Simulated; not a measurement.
# Mo_Si in Si3N4 (P6_3/m), charge +1, part 2 of 2

How does the lattice of Si3N4 (P6_3/m) respond to Mo_Si at charge +1, and which states lie at the filling edge? The model is a cell of 126 host atoms with 1 Si taken out and 1 Mo put in.

Plane-wave PAW DFT, PBEsol; relaxation and single points of a defect supercell at fixed charge in a uniform background.

So far: Starting point; Geometry, PBEsol.

## 2. Geometry, PBEsol (continued)

Level of this step: plane-wave PAW DFT, PBEsol; relaxation of all atoms of a defect supercell at fixed charge in a uniform background; PAW set soft_1.

Relaxation path:

```csv
step,energy less that of the first step (eV),largest force component (eV/Å)
1,0.0000,7.4613
2,-4.9300,2.1548
3,-6.9225,0.3420
4,-6.9474,0.3552
5,-6.9518,0.1951
6,-6.9552,0.0427
7,-6.9555,0.0082
```

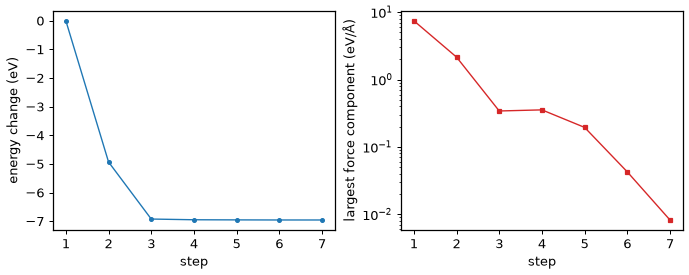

Energy and largest force along the relaxation.

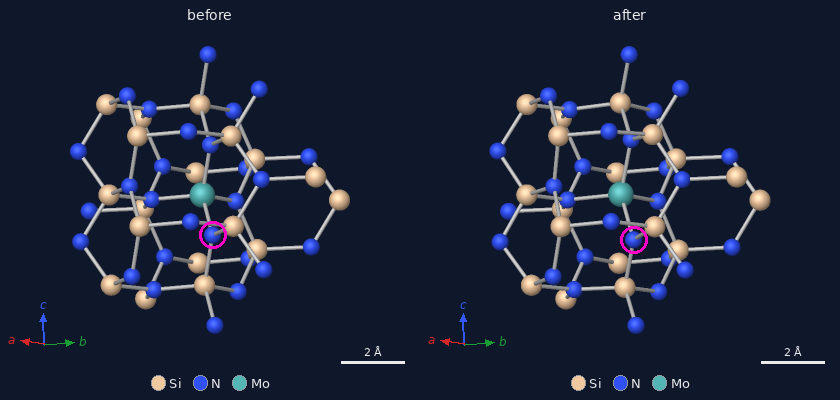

Before and after: the atoms that start within 5 Å of the centre. N71, which moves most, is ringed if it is among them.

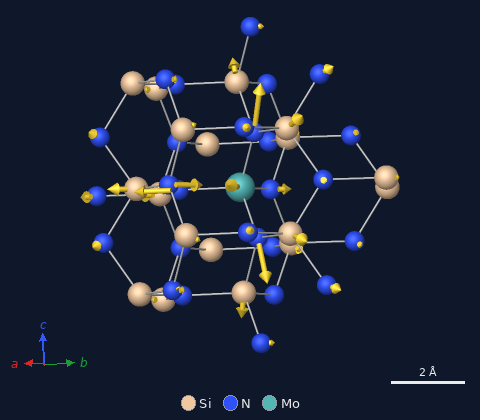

Displacements in the relaxation from the typed sites near the centre, exaggerated; the longest in the cell stands for 0.19 Å.

The atoms that moved most (Å, from the sites as typed, ahead of the random displacement):

```csv
atom,dx,dy,dz,length
N71,0.013,0.093,-0.163,0.188
N113,0.012,0.093,0.163,0.187
Mo44,0.095,0.121,0.000,0.154
N62,0.121,-0.090,0.000,0.151
N83,-0.133,-0.026,0.000,0.135
Si47,-0.003,0.104,-0.030,0.108
Si89,-0.003,0.103,0.030,0.108
Si52,0.026,-0.089,0.000,0.093
```

The largest force component ends at 0.0082 eV/Å, within the tolerance of 0.02 eV/Å. The energy fell by 6.96 eV, counted from the randomly displaced start.

Neighbours of Mo44 at the end:

```csv
atom,distance (Å)
N71,1.867
N113,1.867
N62,1.888
N67,1.930
N83,2.825
Si2,2.979
Si86,2.979
Si56,3.011
Si89,3.069
Si47,3.069
```

## 3. Single point

Defect states can disperse in a cell of this size, so the energy is taken again at a 2×2×2 shifted mesh, on the relaxed structure. This run also reports how far each state near the gap is spread, and the spin density at the nuclei.

The sampling is now a 2×2×2 shifted mesh.

File qp1_M1.point/input.yaml:

```yaml
crystal:
  checkpoint: "../qp1_M1.relax.run"
  host: checkpoint
total_charge: 1
basis:
  ecutwfc: 420
  xc_grid: 2
hamiltonian:
  xc: pbesol
  pseudopotentials: { kind: paw, paw: { folder: soft_1 }, xc_functional: pbe }
kpoints:
  mp_grid: { grid: [2, 2, 2], shift: [0.5, 0.5, 0.5] }
magnetization:
  spin_polarized: true
  initial_magnetization: 1
  spin_locking: { lock_magnetization: hard }
scf:
  occupations: { method: fermi_dirac, width: 0.01 }
  max_iter: 80
output:
  forces: true
  eigenvalues: true
  charged_corrections:
    epsilon: [4.29, 4.29, 4.37]
    static_epsilon: [8.29, 8.29, 8.25]
    defect_position: [0.352834, 0.473222, 0.583333]
  eigenstates: { localisation: true }
  populations: true
  efg: {}
checkpoint:
  read: "../qp1_M1.relax.run"
  write: "../qp1_M1.point.run"
  compress: false
  write_wavefunctions: false
  write_every: 100000
```

The run is started by

```console
$ dft run input.yaml --threads 4 --pin off --max-ram 15073MiB --backend cpu --events-out ev --progress --plain --runs-dir out
```

Numbers of over 12 decimals in the logs are rounded to 6 here.

The log of the run:

```text
[...]
crystal.checkpoint: the structure is that of <dir>, a `relax` run, at its step 7: its result, under pbesol at a charge of 1 e; 126 atoms read, 1 with a starting moment; crystal.structure_sha256 for this input is
Mo: output.efg is read without spin–orbit coupling, which moves field gradients at and beside such atoms by some per cent and up to a factor of two; PAW files take it under magnetization.noncollinear and magnetization.spin_orbit
[...]
Crystal: 126 atoms, lattice volume = 1318.628 Å³
Basis set: ecut = 420 eV, 25805 PW (Γ), exchange–correlation on 180×180×120 points (8 copies of the dense FFT grid, shifted against one another)
Bands: 419, of which v1, the nominal top of the filled ones, is band 293 counted from 1 (292 counted from 0)
Symmetry: 1 space group operations
[...]
k-points: 4 of 8 (time reversal used)
[...]
Stability of the state it starts from, as read at its close in the collinear treatment: not read negative (Ritz values of 1 − χ₀K, real part plus size of imaginary part, from 1.1 to 1.6, by its mixing steps under no symmetry); [...]
Starting moments: Σ|m| = 1 μB on 1 of 126 sites; this step starts from the density that it was given
[...]
iter 1 solved again at ethr=6.30e-8 eV; its pass at ethr=3.10e-3 eV (dr2=3.69e-4 eV) is discarded
[...]
SCF iter   5: F=-65245.653217 eV  HF=-65245.653217 eV  |F-HF|=2.10e-9  |Δ(HF+E_count)|=   2.36e-8  Δρ=6.65e-7 (↑6.65e-7 ↓5.27e-7)  dr2=2.46e-8  dr2_m=6.27e-10  M=1.000 μB ∫|m|=1.122 μB  ethr=1.09e-11  ⟨swp⟩=3.5  Hψ=8060  notcnv=0
SCF 1 converged in 5 iterations: F = -65245.653217 eV  dr2 = 2.46e-8
[...]
SCF converged after 5 iterations
Magnetization: 1.0000 μB (293.0000 up, 292.0000 down)
Absolute magnetization: 1.1242 μB (∫|ρ↑−ρ↓|, with the PAW one-centre terms)
[...]
Per-site moments (μB) at R_I (Å): [(1.142328401354149e-5, 0.713408), (0.00428832, 0.705263), (2.261571112956544e-5, 0.712712), [... 123 left out ...]
Free energy (F): -65245.653217 eV
[...]
Internal energy: -65245.653217 eV  (E = F + TS)
E sigma→0 (E₀):  -65245.653217 eV
Fermi energy:    9.633763 (↑ 9.633763, ↓ 9.161522) eV
[...]
--- Forces (eV/Å), atoms counted from 1 ---
  atom   1  Si     0.00137967     0.00013632     0.00032963
  atom   2  Si     0.00165565    -0.00357469     0.00168274
  [... 41 atoms left out ...]
  atom  44  Mo     0.00630868    -0.00617153     0.00510907
  [... 7 atoms left out ...]
  atom  52  Si    -0.00779673    -0.00495747    -0.00097095
  [... 3 atoms left out ...]
  atom  56  Si    -0.00211588     0.00388612     0.00018322
  [... 5 atoms left out ...]
  atom  62  N     -0.00063646     0.00291817    -0.00069316
  [... 4 atoms left out ...]
  atom  67  N     -0.00512501    -0.00508509    -0.00491286
  [... 3 atoms left out ...]
  atom  71  N     -0.00054454     0.00694571    -0.00478273
  [... 11 atoms left out ...]
  atom  83  N     -0.00163380     0.00326611     0.00137868
  [... 2 atoms left out ...]
  atom  86  Si     0.00207005    -0.00282735    -0.00161209
  [... 26 atoms left out ...]
  atom 113  N      0.00253373     0.00887207     0.00243662
  [... 13 atoms left out ...]
  max |Σ_I F_I| component: 1.55e-5 eV/Å
--- PAW observables at the nuclei: V_zz in 10²¹ V/m², potentials from the cell's mean, atoms counted from 1 ---
  [... 2 lines on atoms farther from the defect left out ...]
  atom   2  Si V_zz =    -1.543662   η = 0.6398   by run symmetry: allowed
            electrostatic potential = -1359.894539 V   contact ρ = 12820.699916 e/Å³   contact ρ_s (e/Å³): all electrons +0.250081, valence +0.254530
  [... 82 lines on atoms farther from the defect left out ...]
  atom  44  Mo V_zz =    -7.965692   η = 0.7058   by run symmetry: allowed
[...]
atom  52  Si V_zz =    +0.752452   η = 0.4852   by run symmetry: allowed
[...]
atom  56  Si V_zz =    -1.531915   η = 0.5092   by run symmetry: allowed
[...]
atom  62  N  V_zz =    -1.603095   η = 0.3876   by run symmetry: allowed
[...]
atom  67  N  V_zz =    -3.300472   η = 0.3823   by run symmetry: allowed
[...]
atom  71  N  V_zz =    -1.387679   η = 0.8561   by run symmetry: allowed
[...]
atom  83  N  V_zz =    -3.400777   η = 0.0333   by run symmetry: allowed
[...]
atom  86  Si V_zz =    -1.540302   η = 0.6426   by run symmetry: allowed
[...]
atom 113  N  V_zz =    -1.387226   η = 0.8549   by run symmetry: allowed
[...]
F Makov-Payne    = n/a  (the rows are of the electrons' constant alone; dft place-levels tells what screens the charge)
[...]
--- Band table (eV; the first three rows and the last of 8) ---
[...]
[... further k-points left out ...]
--- Löwdin populations: 126 sites ---
  site symbol       q [e]    m [muB]
     0     Si      2.6380     0.0000
     1     Si      2.6650     0.0127
  [... 41 atoms left out ...]
    43     Mo     12.7990     0.7805
  [... 7 atoms left out ...]
    51     Si      2.6506     0.0110
  [... 3 atoms left out ...]
    55     Si      2.6542     0.0087
  [... 5 atoms left out ...]
    61      N      5.7536    -0.0000
  [... 4 atoms left out ...]
    66      N      5.7921     0.1032
  [... 3 atoms left out ...]
    70      N      5.7232    -0.0079
  [... 11 atoms left out ...]
    82      N      5.8876    -0.0032
  [... 2 atoms left out ...]
    85     Si      2.6649     0.0127
  [... 26 atoms left out ...]
   112      N      5.7232    -0.0078
  [... 13 atoms left out ...]
  spilling = 0.013722 (of n_electrons = 585.000000)
```

The job ended after 5.4 min (4 threads of Intel Xeon Platinum 8259CL at 2.50GHz (Skylake/Cascade Lake), shared host; peak memory 10 GiB).

The column dr2 measures how far the density is from self-consistency, as an energy; F and HF (Harris–Foulkes) agree once it is small.

Under PBEsol at a 2×2×2 shifted mesh the largest force component on this structure is 0.01 eV/Å.

States next to the filling edge at the first k-point, on the run's own zero (eigenstates.tsv). The participation number counts the atoms that a state is spread over, of 126; bands count from 0.

```csv
spin,band,energy (eV),occupation,participation,largest share on,share
down,286,7.736,1.00,18.5,N22,0.11
down,287,7.796,1.00,58.2,N36,0.03
down,288,7.836,1.00,29.6,N23,0.08
down,289,7.957,1.00,28.2,N19,0.07
down,290,7.977,1.00,70.6,N23,0.03
down,291,8.045,1.00,43.4,N19,0.05
down,292,10.191,0.00,3.0,Mo44,0.57
down,293,10.226,0.00,3.3,Mo44,0.52
down,294,11.146,0.00,5.3,Mo44,0.39
down,295,11.627,0.00,4.9,Mo44,0.42
down,296,11.984,0.00,5.1,Mo44,0.42
up,287,7.792,1.00,58.2,N36,0.03
up,288,7.834,1.00,29.5,N23,0.08
up,289,7.955,1.00,29.2,N19,0.07
up,290,7.973,1.00,66.2,N21,0.03
up,291,8.043,1.00,43.0,N63,0.05
up,292,9.290,1.00,3.2,Mo44,0.54
up,293,9.976,0.00,3.5,Mo44,0.50
up,294,10.989,0.00,5.3,Mo44,0.39
up,295,11.386,0.00,4.8,Mo44,0.43
up,296,11.800,0.00,4.8,Mo44,0.43
up,297,12.845,0.00,95.2,Si98,0.03
```

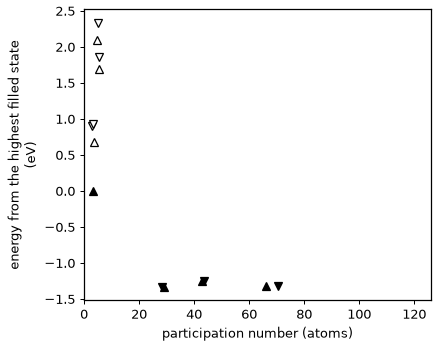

States next to the filling edge at the first k-point: energy against spread. Filled marks are occupied, open marks empty; triangles up and down are the spins.

Under PBEsol at the first k-point of a 2×2×2 shifted mesh, the highest filled state is spin up, spread over 3 of 126 atoms, and the lowest empty one, 0.69 eV above it, is spin up, spread over 4 of 126 atoms.

Valence electrons by atom (Löwdin), nearest atoms first, with the excess over far atoms of the same element, which can also hold differences between inequivalent host sites (the log counts sites from 0):

```csv
atom,distance from the centre (Å),electrons,excess
Mo44,0.15,12.799,-
N67,1.78,5.792,-0.109
N62,1.88,5.754,-0.148
N113,1.92,5.723,-0.178
N71,1.93,5.723,-0.178
N83,2.96,5.888,-0.014
Si86,2.97,2.665,0.027
Si2,2.97,2.665,0.027
```

The largest moments in the atoms' spheres: Mo44 0.40, N67 0.06, Si56 0.00, Si2 0.00, Si86 0.00, Si52 0.00 μB.

Contact couplings A = (2/3) μ0 ge μB gN μN ρs / (2S h), for each element's most abundant magnetic isotope:

```csv
atom,isotope,distance from the centre (Å),contact spin density (e/Å³),A (MHz)
Mo44,95Mo,0.15,-1.32,57.1
Si56,29Si,3.09,0.331,-43.6
Si2,29Si,2.97,0.250,-32.9
Si86,29Si,2.97,0.250,-32.9
Si89,29Si,3.16,0.192,-25.3
Si47,29Si,3.17,0.192,-25.2
Si52,29Si,3.09,0.180,-23.7
N62,14N,1.88,-0.0820,-3.9
N71,14N,1.93,-0.0704,-3.4
N113,14N,1.92,-0.0703,-3.4
```

From the caveats of place-levels on the PBEsol run of this state at a 2×2×2 shifted mesh, each cut to its opening words:

- charge +1 (1 μB): flagged: stability check not made

## 4. What came out

```json
{
  "charge": "+1",
  "total moment": "1.00 μB, locked in the input",
  "energy gained in the first finished relaxation of this state as set up": "6.96 eV, from the randomly displaced start",
  "largest displacement from the ideal sites": "0.19 Å",
  "neighbours of Mo44": "N 1.87, N 1.87, N 1.89, N 1.93, N 2.82, Si 2.98, Si 2.98, Si 3.01 Å",
  "correction by place-levels, image charge and alignment (PBEsol)": "0.36 eV",
  "move of Mo44 off its site": "0.15 Å",
  "highest filled state at the first k-point": "spin up, spread over 3 of 126 atoms",
  "lowest empty state at the first k-point": "0.69 eV above it, spin up, spread over 4 of 126 atoms",
  "largest contact hyperfine coupling": "57 MHz (95Mo, Mo44)"
}
```

**Reading.** At charge +1 the cell relaxes by 6.96 eV from its start (a figure that depends in part on that start) in its first finished relaxation; after the last one (PBEsol) atoms stand up to 0.19 Å from the ideal sites; at the first k-point the highest filled state is spread over 3 of 126 atoms and the lowest empty one lies 0.69 eV above it. place-levels (PBEsol) holds charge +1 at 1 μB, and puts (+2/+1) at 0.26 eV and (+1/0) at 1.49 eV above the valence top, with a gap of 4.19 eV. The energy fell by 6.955 eV from the randomly displaced start; against the sites as typed, N71 ends farthest off, by 0.19 Å. Against a neutral run at the same places, place-levels reads the difference in charge as narrow (1.12 Å where it is widest against the cell, wide from 1.51 Å); the carrier so read can be that of either run. Limits: the images are only 8.7 Å apart; PBEsol makes the gap too small and tends to spread out bound carriers.

[Logs are printed without paths, hosts, clocks, repeated set-up lines and the standing remarks that a program may print on its own settings, such as how far it seeks lower states.]

[Hosts, paths, dates, database ids (printed as entryN), source tags and the programs' standing remarks are cut or masked in the printed files.]

[A defect's name tells the site on which it was built; relaxed atoms can leave that site.]

[For some hosts the program warned that the k-mesh of the response run may be too coarse for force constants and the static dielectric constant; such warnings are not shown here.]
